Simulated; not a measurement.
# P₂+ (doublet): inputs that go wrong at distance P1–P2 = 3.701 Å

3 inputs are run for P₂+ (doublet) as typed; the log has to tell whether the result can be used and what must change.

Program: an electronic-structure code, Gaussian basis. Level of theory: the settings change from run to run. These are calculated values, not measurements.

36 further runs of the same task are left out: 8 for a known fault of the program, 23 that didn't finish, 5 set aside as unsound or not needed. Runs told in other sessions of the task aren't counted.

### 1 The system

The geometry derives from a PBE0/def2-TZVP stationary point (not a proven minimum). One bond is set to the value named and the two fragments are kept rigid.

2 atoms, charge 1, spin multiplicity 2.

Atoms are counted from 1 here; the program's logs count them from 0.

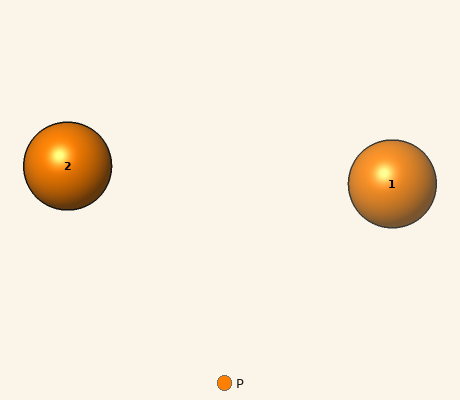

The geometry (phosphorus orange); atoms are numbered from 1 in the order of the file.

### 2 Attempt 1

The input, in.yaml:

```yaml
crystal:
  periodic: [false, false, false]
  atoms:
    - {symbol: P, position_ang: [0.000000, 0.000000, 0.000000]}
    - {symbol: P, position_ang: [0.000000, 0.000000, 3.701000]}
basis:
  gaussian: {orbitals: STO-3G}
total_charge: 1
magnetization: {spin_polarized: false, initial_magnetization: 1}
correlation: {method: fic_mrcisd_q, electrons: all, active_space: {window: {electrons: 5, orbitals: 3}, states: [{multiplicity: 2, weights: [1, 1, 0.5, 1]}], root: 0}}
scf: {lower_state_search: off}
```

The run is started by

```console
$ dft run in.yaml --threads 1 --pin off --events-out ev --progress --plain --max-ram 2393MiB
```

Log:

```text
Functional definition: HF
  name "HF"
  cite "Fock, Z. Phys. 61, 126 (1930) doi:10.1007/BF01340294"
  parent pbe
  exchange = exact_x
  correlation = 0
these checks for a lower state are left out or cut short: stability, starts, cluster_reference, orbital_swaps, neighbouring_geometries, increment
267 factors; integrals over basis functions are off by at most 2.5e-8 eV
mean field evaluation 1: about -18316.1291 eV, gradient 1.6e0 eV
mean field evaluation 2: about -18316.1288 eV, gradient 1.6e0 eV
mean field evaluation 4: about -18316.1467 eV, gradient 1.6e-2 eV
mean field evaluation 8: about -18316.1467 eV, gradient 1.2e-3 eV
mean field evaluation 16: about -18322.0113 eV, gradient 1.1e0 eV
mean field -18322.03116603 eV, -673.3222262329 hartree, gradient 4.1e-6 eV, S^2 0.750000; 0 other end points of the search recorded, 0 dependent functions left out
reference -18322.03116603 eV, -673.3222262329 hartree; 15, 14 occupied and 3, 4 virtual orbitals, 267 factors
Error: 4 states are sought, and the space of determinants holds 3 states of this symmetry and spin
```

Run time: 0.09 s. Hardware: 1 thread of Arm Neoverse V1, shared host.

**Diagnosis.** The run stopped with an error. It says: «4 states are sought, and the space of determinants holds 3 states of this symmetry and spin». Cure: ask for fewer states or enlarge the space.

### 3 Attempt 2

The input, in.yaml:

```yaml
crystal:
  periodic: [false, false, false]
  atoms:
    - {symbol: P, position_ang: [0.000000, 0.000000, 0.000000]}
    - {symbol: P, position_ang: [0.000000, 0.000000, 3.701000]}
basis:
  gaussian: {orbitals: 6-31G}
total_charge: 1
magnetization: {spin_polarized: false, initial_magnetization: 1}
correlation: {method: fic_mrcisd_q, electrons: outside_noble_gas, active_space: {window: {electrons: 2, orbitals: 1}}}
```

Launched as before.

Log:

```text
Functional definition: HF
  name "HF"
  cite "Fock, Z. Phys. 61, 126 (1930) doi:10.1007/BF01340294"
  parent pbe
  exchange = exact_x
  correlation = 0
280 factors; integrals over basis functions are off by at most 2.4e-4 eV
mean field evaluation 1: about -18523.9231 eV, gradient 2.7e0 eV
mean field evaluation 2: about -18523.9242 eV, gradient 2.7e0 eV
mean field evaluation 4: about -18523.9768 eV, gradient 1.4e-1 eV
mean field evaluation 8: about -18523.9769 eV, gradient 8.8e-3 eV
mean field evaluation 16: about -18527.3716 eV, gradient 5.7e0 eV
mean field evaluation 32: about -18526.7448 eV, gradient 6.5e0 eV
mean field evaluation 64: about -18525.9353 eV, gradient 1.3e1 eV
mean field evaluation 96: about -18527.0113 eV, gradient 1.9e-1 eV
mean field evaluation 128: about -18527.7509 eV, gradient 9.4e-3 eV
mean field evaluation 160: about -18526.4930 eV, gradient 1.7e-1 eV
mean field evaluation 192: about -18526.9355 eV, gradient 4.6e0 eV
mean field evaluation 224: about -18526.9822 eV, gradient 6.0e-1 eV
mean field evaluation 256: about -18525.9350 eV, gradient 8.6e-2 eV
mean field evaluation 288: about -18527.0005 eV, gradient 2.2e-4 eV
mean field evaluation 320: about -18523.9758 eV, gradient 1.4e-1 eV
mean field -18527.78609051 eV, -680.8835802418 hartree, gradient 3.2e-6 eV, S^2 0.750000; 25 other end points of the search recorded, 0 dependent functions left out
reference -18526.99706652 eV, -680.8545841450 hartree; 15, 14 occupied and 11, 12 virtual orbitals, 280 factors
Error: 2 electrons in 1 orbitals form no window around the highest filled level of the reference
```

Run time: 1.2 s. Hardware: 1 thread of Arm Neoverse V1, shared host.

**Diagnosis.** The run stopped with an error. The active window can't be built from these electrons and orbitals. Cure: choose counts that fit the spin, the electrons and the basis.

### 4 Attempt 3

The input, in.yaml:

```yaml
crystal:
  periodic: [false, false, false]
  atoms:
    - {symbol: P, position_ang: [0.000000, 0.000000, 0.000000]}
    - {symbol: P, position_ang: [0.000000, 0.000000, 3.701000]}
basis:
  gaussian: {orbitals: cc-pVDZ}
total_charge: 1
magnetization: {spin_polarized: false, initial_magnetization: 7}
correlation: {method: bccd, electrons: outside_noble_gas}
output: {forces: true}
```

The command is unchanged.

Log, shortened:

```text
Functional definition: HF
  name "HF"
  cite "Fock, Z. Phys. 61, 126 (1930) doi:10.1007/BF01340294"
  parent pbe
[...]
389 factors; integrals over basis functions are off by at most 1.1e-4 eV
[...]
mean field -18528.47332060 eV, -680.9088354817 hartree, gradient 6.0e-6 eV, S^2 15.750000; 7 other end points of the search recorded, 0 dependent functions left out
[...]
determinant -18528.47332060 eV, -680.9088354817 hartree, with singles and doubles -18531.39200852 eV, -681.0160952846 hartree
determinant -18528.03077128 eV, -680.8925720944 hartree, with singles and doubles -18531.42856845 eV, -681.0174388373 hartree
determinant -18527.56741926 eV, -680.8755442216 hartree, with singles and doubles -18531.04289310 eV, -681.0032655293 hartree
determinant -18528.47332060 eV, -680.9088354817 hartree, with singles and doubles -18531.41796335 eV, -681.0170491068 hartree
determinant -18528.03077128 eV, -680.8925720944 hartree, with singles and doubles -18531.43463250 eV, -681.0176616867 hartree
determinant -18527.56741926 eV, -680.8755442216 hartree, with singles and doubles -18531.04665109 eV, -681.0034036329 hartree
10 core orbitals not correlated: weight in the atoms' cores, before any rotation towards them, 1.000 or more for the frozen orbitals, at most 0.000 for the correlated occupied ones
reference -18528.03077128 eV, -680.8925720944 hartree; 8, 1 occupied and 18, 25 virtual orbitals, 389 factors
second order -2.70893689 eV of doubles, -0.07202395 eV of singles
cycle   1  -3.40642202 eV  change   -2.6e-3 eV  update   1.9e-3
[...]
cycle  10  -3.40413257 eV  change    5.8e-8 eV  update   6.3e-8
WARN: these amplitudes may be one of several solutions (largest doubles amplitude 0.06, level shift 8.04 eV)
[...]
Total energy: -18531.43490385 eV, -681.0176716588 hartree
Atom 0 at     0.000000     0.000000     0.000000 Å, force     0.000000    -0.000000     0.143528 eV/Å
Atom 1 at     0.000000     0.000000     3.701000 Å, force    -0.000000     0.000000    -0.143528 eV/Å
Dipole moment:    -0.000000     0.000000     0.000000 e Å
```

It took 2.9 s on 1 thread of Arm Neoverse V1, shared host.

What is wrong: The run converged, which proves nothing about the input. Far too many unpaired electrons are asked for. Its energy belongs to the state of multiplicity 8, not to the doublet that was meant. Fix: set initial_magnetization to that of the wanted state.

### 5 How the runs ended

```tsv
attempt	level	ended	cause	time
1	MRCISD+Q(5,3)/STO-3G	stopped by an error	4 states are sought, and the space of determinants holds 3 states of this symmetry and spin	0.09 s
2	MRCISD+Q(2,1)/6-31G	stopped by an error	the active window can't be built from these electrons and orbitals	1.2 s
3	BCCD on ROHF/cc-pVDZ	converged	far too many unpaired electrons are asked for	2.9 s
```

2 stopped by an error, 1 converged. The input that converges on a wrong geometry or spin is the dangerous one: no error points at it, so geometry and ⟨S²⟩ have to be checked.
